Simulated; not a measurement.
# C₃H₈CdO₂: one molecule under many settings

How do the results and run time of C₃H₈CdO₂ respond when the settings are drawn wide?

Method: the settings change from run to run; program: unnamed code, Gaussian basis.

1 further run of the same task is left out (for a known fault of the program).

### 1 The molecule

An earlier PBE0-D4 in a triple-zeta def2 set relaxation fixed the geometry. Cd takes a core potential in def2 sets; no spin-orbit term is included.

SMILES `CC(C)[O][Cd][OH]`, 14 atoms, charge 0, spin multiplicity 1.

Atoms are counted from 1 here; the program's logs count them from 0.

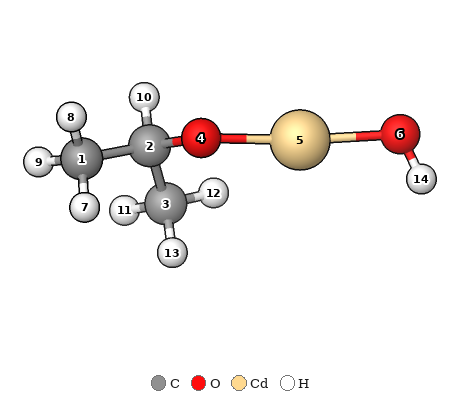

The structure; carbon grey, oxygen red, cadmium orange, hydrogen white; atoms are numbered from 1 in the order of the file.

### 2 r2SCANh/def2-TZVPP

Options: charge -1, multiplicity 2, a grid of angular degree 11, high accuracy.

Input file in.yaml:

```yaml
crystal:
  periodic: [false, false, false]
  atoms:
    - {symbol: C, position_ang: [-1.749473, 0.053982, 1.156436]}
    - {symbol: C, position_ang: [-0.568536, -0.412354, 0.323984]}
    - {symbol: C, position_ang: [0.748629, -0.091579, 1.011338]}
    - {symbol: O, position_ang: [-0.678513, 0.197837, -0.936447]}
    - {symbol: Cd, position_ang: [0.808063, 0.202703, -2.217619]}
    - {symbol: O, position_ang: [2.147417, 0.183952, -3.648599]}
    - {symbol: H, position_ang: [-1.696803, 1.135414, 1.307585]}
    - {symbol: H, position_ang: [-2.683441, -0.172871, 0.640198]}
    - {symbol: H, position_ang: [-1.762292, -0.436789, 2.133194]}
    - {symbol: H, position_ang: [-0.637623, -1.508596, 0.218997]}
    - {symbol: H, position_ang: [0.808695, -0.545293, 2.004097]}
    - {symbol: H, position_ang: [1.597998, -0.473997, 0.430610]}
    - {symbol: H, position_ang: [0.861952, 0.991254, 1.119145]}
    - {symbol: H, position_ang: [2.803925, 0.876337, -3.542918]}
basis:
  gaussian: {orbitals: def2-TZVPP, final_grid: {core_spheres: 5, valence_spheres: 4, degree: 11}}
total_charge: -1
magnetization: {spin_polarized: true, initial_magnetization: 1}
hamiltonian: {xc: {name: r2SCANh}}
accuracy: high
output: {forces: true}
```

The run is started by

```console
$ dft run in.yaml --threads 2 --pin off --events-out ev --progress --plain --max-ram 20480MiB --backend cuda --devices 0, --max-vram 18GiB
```

Log:

```text
Functional definition: r2SCANh
  name "r2SCANh"
  cite "Bursch, Neugebauer, Ehlert & Grimme, J. Chem. Phys. 156, 134105 (2022) doi:10.1063/5.0086040"
  cite "Furness, Kaplan, Ning, Perdew & Sun, J. Phys. Chem. Lett. 11, 8208 (2020) doi:10.1021/acs.jpclett.0c02405"
  cite "Furness, Kaplan, Ning, Perdew & Sun, J. Phys. Chem. Lett. 11, 9248 (2020) doi:10.1021/acs.jpclett.0c03077"
  parent r2scan
  parameter a = 0.1
  parameter k0 = 0.174
  parameter k1 = 0.065
  parameter a1 = 4.9479
  exchange = (1 - a)*r2scan_x(k0 = k0, k1 = k1, a1 = a1) + a*exact_x
  correlation = r2scan_c
5790 factors; integrals over basis functions are off by at most 5.8e-8 eV
mean field evaluation 1: about -11889.7689 eV, gradient 5.1e1 eV
mean field evaluation 2: about -11831.0659 eV, gradient 1.2e2 eV
mean field evaluation 4: about -11900.0406 eV, gradient 9.0e0 eV
mean field evaluation 8: about -11900.3494 eV, gradient 5.9e-1 eV
mean field evaluation 16: about -11900.5197 eV, gradient 1.4e-2 eV
mean field evaluation 32: about -11900.5197 eV, gradient 2.1e-6 eV
mean field evaluation 64: about -11900.1826 eV, gradient 2.9e0 eV
mean field -11900.51967050 eV, -437.3360314287 hartree, gradient 9.6e-8 eV, S^2 0.753304; 6 other end points of the search recorded, 0 dependent functions left out
the calculation of the forces begins
reference -11900.51967684 eV, -437.3360316617 hartree; 32, 31 occupied and 291, 292 virtual orbitals, 5790 factors
Total energy: -11900.51967684 eV, -437.3360316617 hartree
Atom 0 at    -1.749473     0.053982     1.156436 Å, force    -0.108356    -0.206052     0.322116 eV/Å
Atom 1 at    -0.568536    -0.412354     0.323984 Å, force    -0.353859     0.510292    -0.889031 eV/Å
Atom 2 at     0.748629    -0.091579     1.011338 Å, force     0.419952    -0.111834     0.162782 eV/Å
Atom 3 at    -0.678513     0.197837    -0.936447 Å, force    -1.624558    -0.310083     1.862330 eV/Å
Atom 4 at     0.808063     0.202703    -2.217619 Å, force     0.620178     0.258755    -0.109591 eV/Å
Atom 5 at     2.147417     0.183952    -3.648599 Å, force     1.134016    -0.364006    -1.690292 eV/Å
Atom 6 at    -1.696803     1.135414     1.307585 Å, force     0.096503     0.006863    -0.060821 eV/Å
Atom 7 at    -2.683441    -0.172871     0.640198 Å, force     0.064163     0.059943    -0.027103 eV/Å
Atom 8 at    -1.762292    -0.436789     2.133194 Å, force    -0.047021    -0.020939     0.115790 eV/Å
Atom 9 at    -0.637623    -1.508596     0.218997 Å, force    -0.006105    -0.168997     0.093453 eV/Å
Atom 10 at     0.808695    -0.545293     2.004097 Å, force    -0.118660    -0.008204     0.208598 eV/Å
Atom 11 at     1.597998    -0.473997     0.430610 Å, force    -0.182321     0.169646     0.039238 eV/Å
Atom 12 at     0.861952     0.991254     1.119145 Å, force    -0.044811    -0.053019    -0.107771 eV/Å
Atom 13 at     2.803925     0.876337    -3.542918 Å, force     0.150879     0.237634     0.080301 eV/Å
Dipole moment:    -0.255447    -0.082561     0.726224 e Å
```

Run time: 14 s. Hardware: 1 × H100 (card shared with other runs) with 2 threads of AMD EPYC 7R13, shared host; peak host memory 1.4 GiB.

Largest force 2.491 eV/Å, ⟨S²⟩ 0.753.

### 3 wB97/ANO-RCC-VTZP

Set apart from the defaults: coordinates scaled by 1.12.

Input file in.yaml:

```yaml
crystal:
  periodic: [false, false, false]
  atoms:
    - {symbol: C, position_ang: [-1.959409, 0.060459, 1.295208]}
    - {symbol: C, position_ang: [-0.636760, -0.461836, 0.362862]}
    - {symbol: C, position_ang: [0.838465, -0.102568, 1.132699]}
    - {symbol: O, position_ang: [-0.759935, 0.221577, -1.048821]}
    - {symbol: Cd, position_ang: [0.905031, 0.227027, -2.483733]}
    - {symbol: O, position_ang: [2.405107, 0.206027, -4.086431]}
    - {symbol: H, position_ang: [-1.900419, 1.271663, 1.464495]}
    - {symbol: H, position_ang: [-3.005453, -0.193615, 0.717021]}
    - {symbol: H, position_ang: [-1.973767, -0.489203, 2.389178]}
    - {symbol: H, position_ang: [-0.714137, -1.689627, 0.245276]}
    - {symbol: H, position_ang: [0.905738, -0.610728, 2.244589]}
    - {symbol: H, position_ang: [1.789757, -0.530877, 0.482284]}
    - {symbol: H, position_ang: [0.965387, 1.110204, 1.253442]}
    - {symbol: H, position_ang: [3.140396, 0.981497, -3.968069]}
basis:
  gaussian: {orbitals: ANO-RCC-VTZP}
hamiltonian: {xc: {name: wB97}}
```

Launched as before.

Log:

```text
Functional definition: wB97
  name "wB97"
  cite "Chai & Head-Gordon, J. Chem. Phys. 128, 084106 (2008) doi:10.1063/1.2834918"
  cite "Becke, J. Chem. Phys. 107, 8554 (1997) doi:10.1063/1.475007"
  parameter omega = 0.4/bohr
  parameter cx1 = 1.13116
  parameter cx2 = -2.74915
  parameter cx3 = 12.0900
  parameter cx4 = -5.71642
  parameter css1 = -2.55352
  parameter css2 = 11.8926
  parameter css3 = -26.9452
  parameter css4 = 17.0927
  parameter cos1 = 3.99051
  parameter cos2 = -17.0066
  parameter cos3 = 1.07292
  parameter cos4 = 8.88211
  # The coefficients of nought are those of the uniform gas.
  exchange = spin_sum(e_x_unif_sr(omega)*poly(b97_u_x, 1, cx1, cx2, cx3, cx4)) + exact_x_lr(omega)
  correlation = spin_sum(e_c_pw_same_spin*poly(b97_u_same, 1, css1, css2, css3, css4))
      + integral(e_c_pw_opposite_spin*poly(b97_u_opposite, 1, cos1, cos2, cos3, cos4))
2130 factors; their error is unknown
732 factors; integrals over basis functions are off by at most 3.1e-5 eV
mean field evaluation 1: about -159560.5698 eV, gradient 7.3e1 eV
mean field evaluation 2: about -159549.9436 eV, gradient 1.1e2 eV
mean field evaluation 4: about -159570.8348 eV, gradient 3.2e0 eV
mean field evaluation 8: about -159570.8614 eV, gradient 1.5e-1 eV
mean field evaluation 16: about -159570.7886 eV, gradient 5.4e-4 eV
mean field -159570.78856578 eV, -5864.1183188273 hartree, gradient 4.2e-5 eV, S^2 0.000000; 0 other end points of the search recorded, 0 dependent functions left out
reference -159570.78854317 eV, -5864.1183179961 hartree; 45, 45 occupied and 285, 285 virtual orbitals, 2130 factors
Total energy: -159570.78854317 eV, -5864.1183179961 hartree
Relativity: scalar
```

Run time: 8 s. Hardware: 1 × H100 (card shared with other runs) with 2 threads of AMD EPYC 7R13, shared host; peak host memory 1.2 GiB.

### 4 r2SCAN50/def2-TZVPP

Options: finite nuclei, D3(BJ) dispersion.

Input file in.yaml:

```yaml
crystal:
  periodic: [false, false, false]
  atoms:
    - {symbol: C, position_ang: [-1.749473, 0.053982, 1.156436]}
    - {symbol: C, position_ang: [-0.568536, -0.412354, 0.323984]}
    - {symbol: C, position_ang: [0.748629, -0.091579, 1.011338]}
    - {symbol: O, position_ang: [-0.678513, 0.197837, -0.936447]}
    - {symbol: Cd, position_ang: [0.808063, 0.202703, -2.217619]}
    - {symbol: O, position_ang: [2.147417, 0.183952, -3.648599]}
    - {symbol: H, position_ang: [-1.696803, 1.135414, 1.307585]}
    - {symbol: H, position_ang: [-2.683441, -0.172871, 0.640198]}
    - {symbol: H, position_ang: [-1.762292, -0.436789, 2.133194]}
    - {symbol: H, position_ang: [-0.637623, -1.508596, 0.218997]}
    - {symbol: H, position_ang: [0.808695, -0.545293, 2.004097]}
    - {symbol: H, position_ang: [1.597998, -0.473997, 0.430610]}
    - {symbol: H, position_ang: [0.861952, 0.991254, 1.119145]}
    - {symbol: H, position_ang: [2.803925, 0.876337, -3.542918]}
basis:
  gaussian: {orbitals: def2-TZVPP, nuclear_model: gaussian}
hamiltonian: {xc: {name: r2SCAN50}, dispersion: d3bj}
output: {forces: true}
```

Same command.

Log:

```text
Warning: the engine holds no damping parameters fitted to this dispersion correction and functional, so the run takes those fitted to r2scan50 beside the three-body term, which d3bj leaves out (hamiltonian.dispersion, under Limitations)
Functional definition: r2SCAN50
  name "r2SCAN50"
  cite "Bursch, Neugebauer, Ehlert & Grimme, J. Chem. Phys. 156, 134105 (2022) doi:10.1063/5.0086040"
  cite "Furness, Kaplan, Ning, Perdew & Sun, J. Phys. Chem. Lett. 11, 8208 (2020) doi:10.1021/acs.jpclett.0c02405"
  cite "Furness, Kaplan, Ning, Perdew & Sun, J. Phys. Chem. Lett. 11, 9248 (2020) doi:10.1021/acs.jpclett.0c03077"
  parent r2scan
  parameter a = 0.5
  parameter k0 = 0.174
  parameter k1 = 0.065
  parameter a1 = 4.9479
  exchange = (1 - a)*r2scan_x(k0 = k0, k1 = k1, a1 = a1) + a*exact_x
  correlation = r2scan_c
1931 factors; their error is unknown
mean field evaluation 1: about -11885.8451 eV, gradient 7.7e1 eV
mean field evaluation 2: about -11878.8778 eV, gradient 1.0e2 eV
mean field evaluation 4: about -11897.5100 eV, gradient 3.4e0 eV
mean field evaluation 8: about -11897.5371 eV, gradient 1.7e-1 eV
mean field evaluation 16: about -11897.7018 eV, gradient 1.7e-3 eV
mean field -11897.70182406 eV, -437.2324774822 hartree, gradient 4.7e-5 eV, S^2 0.000000; 0 other end points of the search recorded, 0 dependent functions left out
the calculation of the forces begins
reference -11897.70183397 eV, -437.2324778463 hartree; 31, 31 occupied and 292, 292 virtual orbitals, 1931 factors
Total energy: -11897.81033399 eV, -437.2364651485 hartree
Atom 0 at    -1.749473     0.053982     1.156436 Å, force    -0.012411    -0.006531     0.054509 eV/Å
Atom 1 at    -0.568536    -0.412354     0.323984 Å, force    -0.165388     0.081106    -0.251666 eV/Å
Atom 2 at     0.748629    -0.091579     1.011338 Å, force     0.025233     0.038903    -0.010090 eV/Å
Atom 3 at    -0.678513     0.197837    -0.936447 Å, force     0.437556    -0.281550     0.323346 eV/Å
Atom 4 at     0.808063     0.202703    -2.217619 Å, force    -0.082294    -0.027722    -0.039991 eV/Å
Atom 5 at     2.147417     0.183952    -3.648599 Å, force     0.280241     0.604934     0.425167 eV/Å
Atom 6 at    -1.696803     1.135414     1.307585 Å, force    -0.001227    -0.328467    -0.057067 eV/Å
Atom 7 at    -2.683441    -0.172871     0.640198 Å, force     0.301062     0.068010     0.144082 eV/Å
Atom 8 at    -1.762292    -0.436789     2.133194 Å, force     0.004593     0.150579    -0.284087 eV/Å
Atom 9 at    -0.637623    -1.508596     0.218997 Å, force     0.024653     0.354797     0.018043 eV/Å
Atom 10 at     0.808695    -0.545293     2.004097 Å, force    -0.027363     0.136264    -0.314235 eV/Å
Atom 11 at     1.597998    -0.473997     0.430610 Å, force    -0.234488     0.107535     0.159427 eV/Å
Atom 12 at     0.861952     0.991254     1.119145 Å, force    -0.043341    -0.320854    -0.037867 eV/Å
Atom 13 at     2.803925     0.876337    -3.542918 Å, force    -0.506825    -0.577003    -0.129570 eV/Å
Dipole moment:     0.205019     0.120481     0.316565 e Å
```

Wall time 2.9 s (1 × H100 (card shared with other runs) with 2 threads of AMD EPYC 7R13, shared host); peak host memory 0.94 GiB.

Largest force 0.791 eV/Å, dipole 1.90 D.

### 5 revPBE/STO-3G

Changes to in.yaml since step 4:

```diff
@@ -18,4 +18,4 @@
 basis:
-  gaussian: {orbitals: def2-TZVPP, nuclear_model: gaussian}
-hamiltonian: {xc: {name: r2SCAN50}, dispersion: d3bj}
+  gaussian: {orbitals: STO-3G}
+hamiltonian: {xc: {name: revPBE}}
 output: {forces: true}
```

The run is started by

```console
$ dft run in.yaml --threads 2 --pin off --events-out ev --progress --plain --max-ram 20480MiB --backend cpu
```

Log:

```text
Functional definition: revPBE
  name "revPBE"
  cite "Zhang & Yang, Phys. Rev. Lett. 80, 890 (1998) doi:10.1103/PhysRevLett.80.890"
  cite "Perdew, Burke & Ernzerhof, Phys. Rev. Lett. 77, 3865 (1996) doi:10.1103/PhysRevLett.77.3865"
  parameter kappa = 1.245
  parameter beta = 0.06672455060314922
  exchange = pbe_x(kappa = kappa, mu = beta*pi^2/3)
  correlation = pbe_c(beta = beta)
836 factors; integrals over basis functions are off by at most 6.5e-4 eV
mean field evaluation 1: about -154531.6578 eV, gradient 4.8e1 eV
mean field evaluation 2: about -154447.7783 eV, gradient 1.5e2 eV
mean field evaluation 4: about -154539.9352 eV, gradient 1.0e1 eV
mean field evaluation 8: about -154540.1278 eV, gradient 5.4e-1 eV
mean field evaluation 16: about -154540.1289 eV, gradient 3.6e-5 eV
mean field -154540.12886312 eV, -5679.2449846579 hartree, gradient 4.1e-5 eV, S^2 0.000000; 0 other end points of the search recorded, 0 dependent functions left out
the calculation of the forces begins
reference -154540.12890014 eV, -5679.2449860185 hartree; 45, 45 occupied and 15, 15 virtual orbitals, 836 factors
Total energy: -154540.12890014 eV, -5679.2449860185 hartree
Atom 0 at    -1.749473     0.053982     1.156436 Å, force    -0.953986     0.384928     0.859386 eV/Å
Atom 1 at    -0.568536    -0.412354     0.323984 Å, force     0.599978    -1.095177    -0.312456 eV/Å
Atom 2 at     0.748629    -0.091579     1.011338 Å, force     1.217075     0.069000     0.966616 eV/Å
Atom 3 at    -0.678513     0.197837    -0.936447 Å, force     1.220050     1.501100    -4.460082 eV/Å
Atom 4 at     0.808063     0.202703    -2.217619 Å, force     0.414329     0.137025    -0.135970 eV/Å
Atom 5 at     2.147417     0.183952    -3.648599 Å, force    -4.917489    -3.560272     0.995072 eV/Å
Atom 6 at    -1.696803     1.135414     1.307585 Å, force    -0.036049     0.572574     0.137309 eV/Å
Atom 7 at    -2.683441    -0.172871     0.640198 Å, force    -0.597109    -0.134073    -0.275102 eV/Å
Atom 8 at    -1.762292    -0.436789     2.133194 Å, force    -0.055556    -0.241313     0.542440 eV/Å
Atom 9 at    -0.637623    -1.508596     0.218997 Å, force    -0.056043    -1.164401     0.256042 eV/Å
Atom 10 at     0.808695    -0.545293     2.004097 Å, force     0.054773    -0.204728     0.665725 eV/Å
Atom 11 at     1.597998    -0.473997     0.430610 Å, force     0.360205    -0.138128    -0.342576 eV/Å
Atom 12 at     0.861952     0.991254     1.119145 Å, force     0.124318     0.552675     0.091583 eV/Å
Atom 13 at     2.803925     0.876337    -3.542918 Å, force     2.625505     3.320790     1.012011 eV/Å
Dipole moment:     0.185761     0.110280     0.104310 e Å
```

Wall time 1.9 s (2 threads of AMD EPYC 7R13, shared host).

Largest force 6.152 eV/Å, dipole 1.15 D.

### 6 B3LYP5/STO-3G

This run has a grid of angular degree 11, finite nuclei, the search for lower states set to light.

Changes to in.yaml since step 5:

```diff
@@ -18,4 +18,5 @@
 basis:
-  gaussian: {orbitals: STO-3G}
-hamiltonian: {xc: {name: revPBE}}
+  gaussian: {orbitals: STO-3G, final_grid: {core_spheres: 5, valence_spheres: 4, degree: 11}, nuclear_model: gaussian}
+hamiltonian: {xc: {name: B3LYP5}}
+scf: {lower_state_search: light}
 output: {forces: true}
```

The command is unchanged.

Log:

```text
Functional definition: B3LYP5
  name "B3LYP5"
  cite "Stephens, Devlin, Chabalowski & Frisch, J. Phys. Chem. 98, 11623 (1994) doi:10.1021/j100096a001"
  cite "Becke, Phys. Rev. A 38, 3098 (1988) doi:10.1103/PhysRevA.38.3098"
  cite "Lee, Yang & Parr, Phys. Rev. B 37, 785 (1988) doi:10.1103/PhysRevB.37.785"
  cite "Vosko, Wilk & Nusair, Can. J. Phys. 58, 1200 (1980) doi:10.1139/p80-159"
  parameter a0 = 0.2
  parameter ax = 0.72
  parameter ac = 0.81
  exchange = (1 - a0 - ax)*slater_x + ax*b88_x + a0*exact_x
  correlation = (1 - ac)*vwn5_c + ac*lyp_c
836 factors; integrals over basis functions are off by at most 6.5e-4 eV
mean field evaluation 1: about -154534.6964 eV, gradient 4.0e1 eV
mean field evaluation 2: about -154510.1506 eV, gradient 1.0e2 eV
mean field evaluation 4: about -154540.1610 eV, gradient 7.2e0 eV
mean field evaluation 8: about -154540.3247 eV, gradient 9.0e-2 eV
mean field -154540.32474877 eV, -5679.2521833228 hartree, gradient 8.4e-5 eV, S^2 0.000000; 0 other end points of the search recorded, 0 dependent functions left out
the calculation of the forces begins
reference -154540.32526267 eV, -5679.2522022084 hartree; 45, 45 occupied and 15, 15 virtual orbitals, 836 factors
Total energy: -154540.32526267 eV, -5679.2522022084 hartree
Atom 0 at    -1.749473     0.053982     1.156436 Å, force    -1.136128     0.375743     1.093069 eV/Å
Atom 1 at    -0.568536    -0.412354     0.323984 Å, force     0.411295    -1.276338    -0.469578 eV/Å
Atom 2 at     0.748629    -0.091579     1.011338 Å, force     1.383588     0.148217     0.995788 eV/Å
Atom 3 at    -0.678513     0.197837    -0.936447 Å, force     1.566714     1.379638    -4.454180 eV/Å
Atom 4 at     0.808063     0.202703    -2.217619 Å, force     0.490274     0.206283    -0.170233 eV/Å
Atom 5 at     2.147417     0.183952    -3.648599 Å, force    -5.007841    -3.193230     1.442068 eV/Å
Atom 6 at    -1.696803     1.135414     1.307585 Å, force     0.014743     0.293813     0.058410 eV/Å
Atom 7 at    -2.683441    -0.172871     0.640198 Å, force    -0.263145    -0.065280    -0.204957 eV/Å
Atom 8 at    -1.762292    -0.436789     2.133194 Å, force     0.001215    -0.120114     0.267014 eV/Å
Atom 9 at    -0.637623    -1.508596     0.218997 Å, force    -0.014304    -0.787484     0.248743 eV/Å
Atom 10 at     0.808695    -0.545293     2.004097 Å, force    -0.003320    -0.038632     0.380479 eV/Å
Atom 11 at     1.597998    -0.473997     0.430610 Å, force     0.220925    -0.069087    -0.161638 eV/Å
Atom 12 at     0.861952     0.991254     1.119145 Å, force     0.011052     0.239264     0.018819 eV/Å
Atom 13 at     2.803925     0.876337    -3.542918 Å, force     2.324933     2.907207     0.956196 eV/Å
Dipole moment:     0.189215     0.110430     0.137459 e Å
```

Run time: 1.5 s. Hardware: 2 threads of AMD EPYC 7R13, shared host.

Largest force 6.112 eV/Å, dipole 1.24 D.

(Part 1 of 2 ends here.)
